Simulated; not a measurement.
**SiH2O (singlet): r2SCANh, wB97M-V, B2PLYP, RKS PBE0, RPA-PBE over a scan of the distance O2–H4, cc-pVDZ**

Aim: run SiH2O (singlet) with these functionals over a scan of the distance O2–H4, and hold them against the top wave-function level at the same points.

Program: an electronic-structure code, Gaussian basis. Level of theory: cc-pVDZ, all electrons in the functionals, frozen cores in the correlation of double hybrids and RPA. These are calculated values, not measurements.

To be run: r2SCANh, wB97M-V, B2PLYP, RKS PBE0, RPA-PBE, at 0.851 Å; 0.961 Å; 1.043 Å; 1.338 Å; 1.784 Å; 2.562 Å.

12 further runs of the same task are left out: 12 for a known fault of the program.

**1. What is computed**

The geometry derives from a PBE0/def2-TZVP stationary point (not a proven minimum). One bond is set to the value named and the two fragments are kept rigid.

4 atoms, charge 0, spin multiplicity 1.

Atoms are counted from 1 here; the program's logs count them from 0.

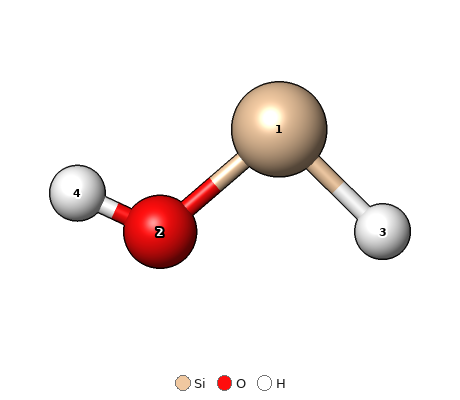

The structure; silicon light orange, oxygen red, hydrogen white; atoms are numbered from 1 in the order of the file.

No dispersion term is added; wB97M-V holds VV10 nonlocal correlation.

The geometry shown and the zero of energy belong to the point 0.961 Å. The yardstick, RCCSDTQ, and other wave-function levels (R restricted, U unrestricted, valence and pair active spaces) come from earlier runs.

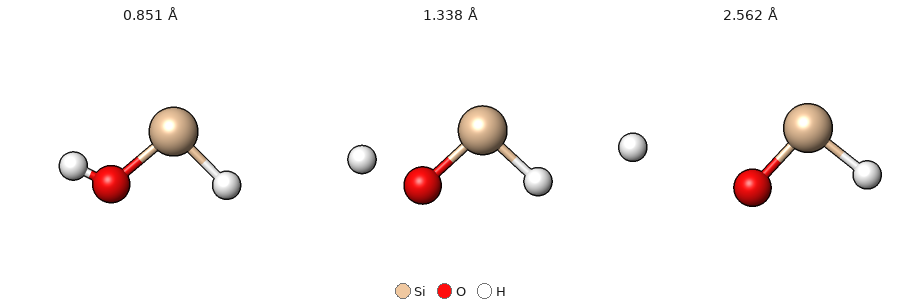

Three points of the scan; sticks are drawn by distance.

**2. r2SCANh, 0.851 Å**

Input file in.yaml:

```yaml
crystal:
  periodic: [false, false, false]
  atoms:
    - {symbol: Si, position_ang: [0.000000, -0.120566, 0.604817]}
    - {symbol: O, position_ang: [0.000000, 0.160088, -1.028689]}
    - {symbol: H, position_ang: [0.000000, 1.364575, 0.979326]}
    - {symbol: H, position_ang: [0.000000, -0.546243, -1.503344]}
basis:
  gaussian: {orbitals: cc-pVDZ}
magnetization: {spin_polarized: true, initial_magnetization: 0}
hamiltonian: {xc: {name: r2SCANh}}
```

The run is started by

```console
$ dft run in.yaml --threads 1 --pin off --events-out ev --progress --plain --max-ram 5120MiB --backend cpu
```

Standard output (excerpt; [...] marks lines left out):

```text
Functional definition: r2SCANh
  name "r2SCANh"
  cite "Bursch, Neugebauer, Ehlert & Grimme, J. Chem. Phys. 156, 134105 (2022) doi:10.1063/5.0086040"
  cite "Furness, Kaplan, Ning, Perdew & Sun, J. Phys. Chem. Lett. 11, 8208 (2020) doi:10.1021/acs.jpclett.0c02405"
  cite "Furness, Kaplan, Ning, Perdew & Sun, J. Phys. Chem. Lett. 11, 9248 (2020) doi:10.1021/acs.jpclett.0c03077"
  parent r2scan
[...]
398 factors; integrals over basis functions are off by at most 1.3e-3 eV
[...]
mean field -9954.08195440 eV, -365.8057647052 hartree, gradient 4.9e-6 eV, S^2 0.000000; 1 other end points of the search recorded, 0 dependent functions left out
reference -9954.08196195 eV, -365.8057649826 hartree; 12, 12 occupied and 30, 30 virtual orbitals, 398 factors
Total energy: -9954.08196195 eV, -365.8057649826 hartree
```

Run time: 1.7 s. Hardware: 1 thread of AMD EPYC 7R13, shared host.

From the report: ⟨S²⟩ of the determinant 0.000 (pure singlet: 0.00).

**3. r2SCANh, 0.961 Å**

Input file in.yaml:

```yaml
crystal:
  periodic: [false, false, false]
  atoms:
    - {symbol: Si, position_ang: [0.000000, -0.118572, 0.606157]}
    - {symbol: O, position_ang: [0.000000, 0.162082, -1.027349]}
    - {symbol: H, position_ang: [0.000000, 1.366569, 0.980666]}
    - {symbol: H, position_ang: [0.000000, -0.635437, -1.563283]}
basis:
  gaussian: {orbitals: cc-pVDZ}
magnetization: {spin_polarized: true, initial_magnetization: 0}
hamiltonian: {xc: {name: r2SCANh}}
```

The command is unchanged.

Standard output (excerpt; [...] marks lines left out):

```text
Functional definition: r2SCANh
  name "r2SCANh"
  cite "Bursch, Neugebauer, Ehlert & Grimme, J. Chem. Phys. 156, 134105 (2022) doi:10.1063/5.0086040"
  cite "Furness, Kaplan, Ning, Perdew & Sun, J. Phys. Chem. Lett. 11, 8208 (2020) doi:10.1021/acs.jpclett.0c02405"
  cite "Furness, Kaplan, Ning, Perdew & Sun, J. Phys. Chem. Lett. 11, 9248 (2020) doi:10.1021/acs.jpclett.0c03077"
  parent r2scan
[...]
400 factors; integrals over basis functions are off by at most 1.4e-3 eV
[...]
mean field -9954.53149802 eV, -365.8222851284 hartree, gradient 4.6e-6 eV, S^2 0.000000; 1 other end points of the search recorded, 0 dependent functions left out
reference -9954.53150574 eV, -365.8222854120 hartree; 12, 12 occupied and 30, 30 virtual orbitals, 400 factors
Total energy: -9954.53150574 eV, -365.8222854120 hartree
```

Run time: 2 s. Hardware: 1 thread of AMD EPYC 7R13, shared host.

From the report: ⟨S²⟩ of the determinant 0.000 (pure singlet: 0.00).

**4. r2SCANh, 1.043 Å**

Input file in.yaml:

```yaml
crystal:
  periodic: [false, false, false]
  atoms:
    - {symbol: Si, position_ang: [0.000000, -0.117081, 0.607158]}
    - {symbol: O, position_ang: [0.000000, 0.163573, -1.026348]}
    - {symbol: H, position_ang: [0.000000, 1.368060, 0.981667]}
    - {symbol: H, position_ang: [0.000000, -0.702118, -1.608093]}
basis:
  gaussian: {orbitals: cc-pVDZ}
magnetization: {spin_polarized: true, initial_magnetization: 0}
hamiltonian: {xc: {name: r2SCANh}}
```

Launched as before.

Standard output (excerpt; [...] marks lines left out):

```text
Functional definition: r2SCANh
  name "r2SCANh"
  cite "Bursch, Neugebauer, Ehlert & Grimme, J. Chem. Phys. 156, 134105 (2022) doi:10.1063/5.0086040"
  cite "Furness, Kaplan, Ning, Perdew & Sun, J. Phys. Chem. Lett. 11, 8208 (2020) doi:10.1021/acs.jpclett.0c02405"
  cite "Furness, Kaplan, Ning, Perdew & Sun, J. Phys. Chem. Lett. 11, 9248 (2020) doi:10.1021/acs.jpclett.0c03077"
  parent r2scan
[...]
400 factors; integrals over basis functions are off by at most 1.6e-3 eV
[...]
mean field -9954.40234628 eV, -365.8175388897 hartree, gradient 4.4e-6 eV, S^2 0.000000; 1 other end points of the search recorded, 0 dependent functions left out
reference -9954.40235414 eV, -365.8175391784 hartree; 12, 12 occupied and 30, 30 virtual orbitals, 400 factors
Total energy: -9954.40235414 eV, -365.8175391784 hartree
```

Run time: 2.8 s. Hardware: 1 thread of AMD EPYC 7R13, shared host.

From the report: ⟨S²⟩ of the determinant 0.000 (pure singlet: 0.00).

From 0.961 Å: +0.129 eV.

**5. r2SCANh, 1.338 Å**

Input file in.yaml:

```yaml
crystal:
  periodic: [false, false, false]
  atoms:
    - {symbol: Si, position_ang: [0.000000, -0.111728, 0.610756]}
    - {symbol: O, position_ang: [0.000000, 0.168926, -1.022750]}
    - {symbol: H, position_ang: [0.000000, 1.373413, 0.985265]}
    - {symbol: H, position_ang: [0.000000, -0.941615, -1.769036]}
basis:
  gaussian: {orbitals: cc-pVDZ}
magnetization: {spin_polarized: true, initial_magnetization: 0}
hamiltonian: {xc: {name: r2SCANh}}
```

The command is unchanged.

Standard output (excerpt; [...] marks lines left out):

```text
Functional definition: r2SCANh
  name "r2SCANh"
  cite "Bursch, Neugebauer, Ehlert & Grimme, J. Chem. Phys. 156, 134105 (2022) doi:10.1063/5.0086040"
  cite "Furness, Kaplan, Ning, Perdew & Sun, J. Phys. Chem. Lett. 11, 8208 (2020) doi:10.1021/acs.jpclett.0c02405"
  cite "Furness, Kaplan, Ning, Perdew & Sun, J. Phys. Chem. Lett. 11, 9248 (2020) doi:10.1021/acs.jpclett.0c03077"
  parent r2scan
[...]
403 factors; integrals over basis functions are off by at most 1.1e-3 eV
[...]
mean field -9952.84391418 eV, -365.7602675663 hartree, gradient 5.6e-6 eV, S^2 0.000000; 1 other end points of the search recorded, 0 dependent functions left out
reference -9952.84392238 eV, -365.7602678675 hartree; 12, 12 occupied and 30, 30 virtual orbitals, 403 factors
Total energy: -9952.84392238 eV, -365.7602678675 hartree
```

Wall time 2.4 s (1 thread of AMD EPYC 7R13, shared host).

From the report: ⟨S²⟩ of the determinant 0.000 (pure singlet: 0.00).

From 0.961 Å: +1.688 eV.

**6. r2SCANh, 1.784 Å**

Input file in.yaml:

```yaml
crystal:
  periodic: [false, false, false]
  atoms:
    - {symbol: Si, position_ang: [0.000000, -0.103635, 0.616195]}
    - {symbol: O, position_ang: [0.000000, 0.177019, -1.017311]}
    - {symbol: H, position_ang: [0.000000, 1.381506, 0.990704]}
    - {symbol: H, position_ang: [0.000000, -1.303702, -2.012359]}
basis:
  gaussian: {orbitals: cc-pVDZ}
magnetization: {spin_polarized: true, initial_magnetization: 0}
hamiltonian: {xc: {name: r2SCANh}}
```

Launched as before.

Standard output (excerpt; [...] marks lines left out):

```text
Functional definition: r2SCANh
  name "r2SCANh"
  cite "Bursch, Neugebauer, Ehlert & Grimme, J. Chem. Phys. 156, 134105 (2022) doi:10.1063/5.0086040"
  cite "Furness, Kaplan, Ning, Perdew & Sun, J. Phys. Chem. Lett. 11, 8208 (2020) doi:10.1021/acs.jpclett.0c02405"
  cite "Furness, Kaplan, Ning, Perdew & Sun, J. Phys. Chem. Lett. 11, 9248 (2020) doi:10.1021/acs.jpclett.0c03077"
  parent r2scan
[...]
399 factors; integrals over basis functions are off by at most 1.1e-3 eV
[...]
mean field -9950.97316817 eV, -365.6915189184 hartree, gradient 2.1e-5 eV, S^2 0.607533; 4 other end points of the search recorded, 0 dependent functions left out
reference -9950.97317723 eV, -365.6915192512 hartree; 12, 12 occupied and 30, 30 virtual orbitals, 399 factors
Total energy: -9950.97317723 eV, -365.6915192512 hartree
```

Wall time 5.5 s (1 thread of AMD EPYC 7R13, shared host).

From the report: ⟨S²⟩ of the determinant 0.608 (pure singlet: 0.00). The determinant is far from a pure spin state, so its energy mixes those of several spin states (harmless only where they are near-degenerate, as at dissociation).

From 0.961 Å: +3.558 eV.

**7. r2SCANh, 2.562 Å**

Input file in.yaml:

```yaml
crystal:
  periodic: [false, false, false]
  atoms:
    - {symbol: Si, position_ang: [0.000000, -0.089516, 0.625682]}
    - {symbol: O, position_ang: [0.000000, 0.191138, -1.007824]}
    - {symbol: H, position_ang: [0.000000, 1.395625, 1.000191]}
    - {symbol: H, position_ang: [0.000000, -1.935325, -2.436810]}
basis:
  gaussian: {orbitals: cc-pVDZ}
magnetization: {spin_polarized: true, initial_magnetization: 0}
hamiltonian: {xc: {name: r2SCANh}}
```

The command is unchanged.

Standard output (excerpt; [...] marks lines left out):

```text
Functional definition: r2SCANh
  name "r2SCANh"
  cite "Bursch, Neugebauer, Ehlert & Grimme, J. Chem. Phys. 156, 134105 (2022) doi:10.1063/5.0086040"
  cite "Furness, Kaplan, Ning, Perdew & Sun, J. Phys. Chem. Lett. 11, 8208 (2020) doi:10.1021/acs.jpclett.0c02405"
  cite "Furness, Kaplan, Ning, Perdew & Sun, J. Phys. Chem. Lett. 11, 9248 (2020) doi:10.1021/acs.jpclett.0c03077"
  parent r2scan
[...]
403 factors; integrals over basis functions are off by at most 1.1e-3 eV
[...]
mean field -9950.58106184 eV, -365.6771092765 hartree, gradient 1.2e-5 eV, S^2 0.992937; 5 other end points of the search recorded, 0 dependent functions left out
reference -9950.58107159 eV, -365.6771096350 hartree; 12, 12 occupied and 30, 30 virtual orbitals, 403 factors
Total energy: -9950.58107159 eV, -365.6771096350 hartree
```

Wall time 8 s (1 thread of AMD EPYC 7R13, shared host).

From the report: ⟨S²⟩ of the determinant 0.993 (pure singlet: 0.00). The determinant is far from a pure spin state, so its energy mixes those of several spin states (harmless only where they are near-degenerate, as at dissociation).

From 0.961 Å: +3.950 eV.

**8. wB97M-V, 0.851 Å**

Input file in.yaml:

```yaml
crystal:
  periodic: [false, false, false]
  atoms:
    - {symbol: Si, position_ang: [0.000000, -0.120566, 0.604817]}
    - {symbol: O, position_ang: [0.000000, 0.160088, -1.028689]}
    - {symbol: H, position_ang: [0.000000, 1.364575, 0.979326]}
    - {symbol: H, position_ang: [0.000000, -0.546243, -1.503344]}
basis:
  gaussian: {orbitals: cc-pVDZ}
magnetization: {spin_polarized: true, initial_magnetization: 0}
hamiltonian: {xc: {name: wB97M-V}}
output: {forces: true, orbitals: {seedname: orbitals}}
```

The command is unchanged.

Standard output (excerpt; [...] marks lines left out):

```text
Functional definition: wB97M-V
  name "wB97M-V"
  cite "Mardirossian & Head-Gordon, J. Chem. Phys. 144, 214110 (2016) doi:10.1063/1.4952647"
  cite "Becke, J. Chem. Phys. 107, 8554 (1997) doi:10.1063/1.475007"
  cite "Vydrov & Van Voorhis, J. Chem. Phys. 133, 244103 (2010) doi:10.1063/1.3521275"
  # Of w^i u^j: cxij and so on, Table III.
[...]
  gx(w, u) = 1 - cx + cx01*u + cx10*w
[...]
Total energy: -9954.99329815 eV, -365.8392559701 hartree
Atom 0 at     0.000000    -0.120566     0.604817 Å, force     0.000000    -0.194147     1.023264 eV/Å
Atom 1 at     0.000000     0.160088    -1.028689 Å, force    -0.000000     7.616721     4.054161 eV/Å
Atom 2 at     0.000000     1.364575     0.979326 Å, force    -0.000000     0.074123     0.047575 eV/Å
Atom 3 at     0.000000    -0.546243    -1.503344 Å, force     0.000000    -7.496696    -5.124999 eV/Å
Dipole moment:     0.000000    -0.225941    -0.112922 e Å
```

Wall time 3.9 s (1 thread of AMD EPYC 7R13, shared host).

From the report: ⟨S²⟩ of the determinant 0.000 (pure singlet: 0.00).

**9. wB97M-V, 0.961 Å**

Input file in.yaml:

```yaml
crystal:
  periodic: [false, false, false]
  atoms:
    - {symbol: Si, position_ang: [0.000000, -0.118572, 0.606157]}
    - {symbol: O, position_ang: [0.000000, 0.162082, -1.027349]}
    - {symbol: H, position_ang: [0.000000, 1.366569, 0.980666]}
    - {symbol: H, position_ang: [0.000000, -0.635437, -1.563283]}
basis:
  gaussian: {orbitals: cc-pVDZ}
magnetization: {spin_polarized: true, initial_magnetization: 0}
hamiltonian: {xc: {name: wB97M-V}}
output: {forces: true, orbitals: {seedname: orbitals}}
```

Launched as before.

Standard output (excerpt; [...] marks lines left out):

```text
Functional definition: wB97M-V
  name "wB97M-V"
  cite "Mardirossian & Head-Gordon, J. Chem. Phys. 144, 214110 (2016) doi:10.1063/1.4952647"
  cite "Becke, J. Chem. Phys. 107, 8554 (1997) doi:10.1063/1.475007"
  cite "Vydrov & Van Voorhis, J. Chem. Phys. 133, 244103 (2010) doi:10.1063/1.3521275"
  # Of w^i u^j: cxij and so on, Table III.
[...]
  gx(w, u) = 1 - cx + cx01*u + cx10*w
[...]
Total energy: -9955.45095499 eV, -365.8560745490 hartree
Atom 0 at     0.000000    -0.118572     0.606157 Å, force     0.000000    -0.310531     1.048142 eV/Å
Atom 1 at     0.000000     0.162082    -1.027349 Å, force    -0.000000     0.492280    -0.925261 eV/Å
Atom 2 at     0.000000     1.366569     0.980666 Å, force     0.000000     0.102816     0.023926 eV/Å
Atom 3 at     0.000000    -0.635437    -1.563283 Å, force    -0.000000    -0.284565    -0.146807 eV/Å
Dipole moment:    -0.000000    -0.247510    -0.141436 e Å
```

Run time: 4.1 s. Hardware: 1 thread of AMD EPYC 7R13, shared host.

From the report: ⟨S²⟩ of the determinant 0.000 (pure singlet: 0.00).

**10. wB97M-V, 1.043 Å**

Input file in.yaml:

```yaml
crystal:
  periodic: [false, false, false]
  atoms:
    - {symbol: Si, position_ang: [0.000000, -0.117081, 0.607158]}
    - {symbol: O, position_ang: [0.000000, 0.163573, -1.026348]}
    - {symbol: H, position_ang: [0.000000, 1.368060, 0.981667]}
    - {symbol: H, position_ang: [0.000000, -0.702118, -1.608093]}
basis:
  gaussian: {orbitals: cc-pVDZ}
magnetization: {spin_polarized: true, initial_magnetization: 0}
hamiltonian: {xc: {name: wB97M-V}}
output: {forces: true, orbitals: {seedname: orbitals}}
```

Same command.

Standard output (excerpt; [...] marks lines left out):

```text
Functional definition: wB97M-V
  name "wB97M-V"
  cite "Mardirossian & Head-Gordon, J. Chem. Phys. 144, 214110 (2016) doi:10.1063/1.4952647"
  cite "Becke, J. Chem. Phys. 107, 8554 (1997) doi:10.1063/1.475007"
  cite "Vydrov & Van Voorhis, J. Chem. Phys. 133, 244103 (2010) doi:10.1063/1.3521275"
  # Of w^i u^j: cxij and so on, Table III.
[...]
  gx(w, u) = 1 - cx + cx01*u + cx10*w
[...]
Total energy: -9955.32597107 eV, -365.8514814744 hartree
Atom 0 at     0.000000    -0.117081     0.607158 Å, force     0.000000    -0.403314     1.065439 eV/Å
Atom 1 at     0.000000     0.163573    -1.026348 Å, force     0.000000    -2.183860    -2.848278 eV/Å
Atom 2 at     0.000000     1.368060     0.981667 Å, force    -0.000000     0.124991     0.001070 eV/Å
Atom 3 at     0.000000    -0.702118    -1.608093 Å, force     0.000000     2.462182     1.781769 eV/Å
Dipole moment:    -0.000000    -0.263080    -0.159750 e Å
```

Run time: 5.6 s. Hardware: 1 thread of AMD EPYC 7R13, shared host.

From the report: ⟨S²⟩ of the determinant 0.000 (pure singlet: 0.00).

From 0.961 Å: +0.125 eV.

**11. wB97M-V, 1.338 Å**

Input file in.yaml:

```yaml
crystal:
  periodic: [false, false, false]
  atoms:
    - {symbol: Si, position_ang: [0.000000, -0.111728, 0.610756]}
    - {symbol: O, position_ang: [0.000000, 0.168926, -1.022750]}
    - {symbol: H, position_ang: [0.000000, 1.373413, 0.985265]}
    - {symbol: H, position_ang: [0.000000, -0.941615, -1.769036]}
basis:
  gaussian: {orbitals: cc-pVDZ}
magnetization: {spin_polarized: true, initial_magnetization: 0}
hamiltonian: {xc: {name: wB97M-V}}
output: {orbitals: {seedname: orbitals}}
```

The command is unchanged.

Standard output (excerpt; [...] marks lines left out):

```text
Functional definition: wB97M-V
  name "wB97M-V"
  cite "Mardirossian & Head-Gordon, J. Chem. Phys. 144, 214110 (2016) doi:10.1063/1.4952647"
  cite "Becke, J. Chem. Phys. 107, 8554 (1997) doi:10.1063/1.475007"
  cite "Vydrov & Van Voorhis, J. Chem. Phys. 133, 244103 (2010) doi:10.1063/1.3521275"
  # Of w^i u^j: cxij and so on, Table III.
[...]
  gx(w, u) = 1 - cx + cx01*u + cx10*w
[...]
403 factors; integrals over basis functions are off by at most 1.1e-3 eV
128 factors; integrals over basis functions are off by at most 1.1e-5 eV
[...]
mean field -9953.76008792 eV, -365.7939363302 hartree, gradient 5.3e-5 eV, S^2 0.000000; 0 other end points of the search recorded, 0 dependent functions left out
reference -9953.76011970 eV, -365.7939374980 hartree; 12, 12 occupied and 30, 30 virtual orbitals, 403 factors
Total energy: -9953.76011970 eV, -365.7939374980 hartree
```

Wall time 3.6 s (1 thread of AMD EPYC 7R13, shared host).

From the report: ⟨S²⟩ of the determinant 0.000 (pure singlet: 0.00).

From 0.961 Å: +1.691 eV.

**12. wB97M-V, 1.784 Å**

Input file in.yaml:

```yaml
crystal:
  periodic: [false, false, false]
  atoms:
    - {symbol: Si, position_ang: [0.000000, -0.103635, 0.616195]}
    - {symbol: O, position_ang: [0.000000, 0.177019, -1.017311]}
    - {symbol: H, position_ang: [0.000000, 1.381506, 0.990704]}
    - {symbol: H, position_ang: [0.000000, -1.303702, -2.012359]}
basis:
  gaussian: {orbitals: cc-pVDZ}
magnetization: {spin_polarized: true, initial_magnetization: 0}
hamiltonian: {xc: {name: wB97M-V}}
output: {orbitals: {seedname: orbitals}}
```

Same command.

Standard output (excerpt; [...] marks lines left out):

```text
Functional definition: wB97M-V
  name "wB97M-V"
  cite "Mardirossian & Head-Gordon, J. Chem. Phys. 144, 214110 (2016) doi:10.1063/1.4952647"
  cite "Becke, J. Chem. Phys. 107, 8554 (1997) doi:10.1063/1.475007"
  cite "Vydrov & Van Voorhis, J. Chem. Phys. 133, 244103 (2010) doi:10.1063/1.3521275"
  # Of w^i u^j: cxij and so on, Table III.
[...]
  gx(w, u) = 1 - cx + cx01*u + cx10*w
[...]
399 factors; integrals over basis functions are off by at most 1.1e-3 eV
128 factors; integrals over basis functions are off by at most 2.4e-5 eV
[...]
mean field -9951.52025437 eV, -365.7116239654 hartree, gradient 2.6e-5 eV, S^2 0.491015; 2 other end points of the search recorded, 0 dependent functions left out
reference -9951.52028661 eV, -365.7116251500 hartree; 12, 12 occupied and 30, 30 virtual orbitals, 399 factors
Total energy: -9951.52028661 eV, -365.7116251500 hartree
```

It took 9.5 s on 1 thread of AMD EPYC 7R13, shared host.

From the report: ⟨S²⟩ of the determinant 0.491 (pure singlet: 0.00).

From 0.961 Å: +3.931 eV.

**13. wB97M-V, 2.562 Å**

Input file in.yaml:

```yaml
crystal:
  periodic: [false, false, false]
  atoms:
    - {symbol: Si, position_ang: [0.000000, -0.089516, 0.625682]}
    - {symbol: O, position_ang: [0.000000, 0.191138, -1.007824]}
    - {symbol: H, position_ang: [0.000000, 1.395625, 1.000191]}
    - {symbol: H, position_ang: [0.000000, -1.935325, -2.436810]}
basis:
  gaussian: {orbitals: cc-pVDZ}
magnetization: {spin_polarized: true, initial_magnetization: 0}
hamiltonian: {xc: {name: wB97M-V}}
output: {orbitals: {seedname: orbitals}}
```

Same command.

Standard output (excerpt; [...] marks lines left out):

```text
Functional definition: wB97M-V
  name "wB97M-V"
  cite "Mardirossian & Head-Gordon, J. Chem. Phys. 144, 214110 (2016) doi:10.1063/1.4952647"
  cite "Becke, J. Chem. Phys. 107, 8554 (1997) doi:10.1063/1.475007"
  cite "Vydrov & Van Voorhis, J. Chem. Phys. 133, 244103 (2010) doi:10.1063/1.3521275"
  # Of w^i u^j: cxij and so on, Table III.
[...]
  gx(w, u) = 1 - cx + cx01*u + cx10*w
[...]
403 factors; integrals over basis functions are off by at most 1.1e-3 eV
128 factors; integrals over basis functions are off by at most 3.6e-5 eV
[...]
mean field -9951.10249023 eV, -365.6962714164 hartree, gradient 2.6e-5 eV, S^2 0.992404; 3 other end points of the search recorded, 0 dependent functions left out
reference -9951.10252365 eV, -365.6962726447 hartree; 12, 12 occupied and 30, 30 virtual orbitals, 403 factors
Total energy: -9951.10252365 eV, -365.6962726447 hartree
```

Wall time 11 s (1 thread of AMD EPYC 7R13, shared host).

From the report: ⟨S²⟩ of the determinant 0.992 (pure singlet: 0.00). The determinant is far from a pure spin state, so its energy mixes those of several spin states (harmless only where they are near-degenerate, as at dissociation).

From 0.961 Å: +4.348 eV.

(Part 1 of 3 ends here.)
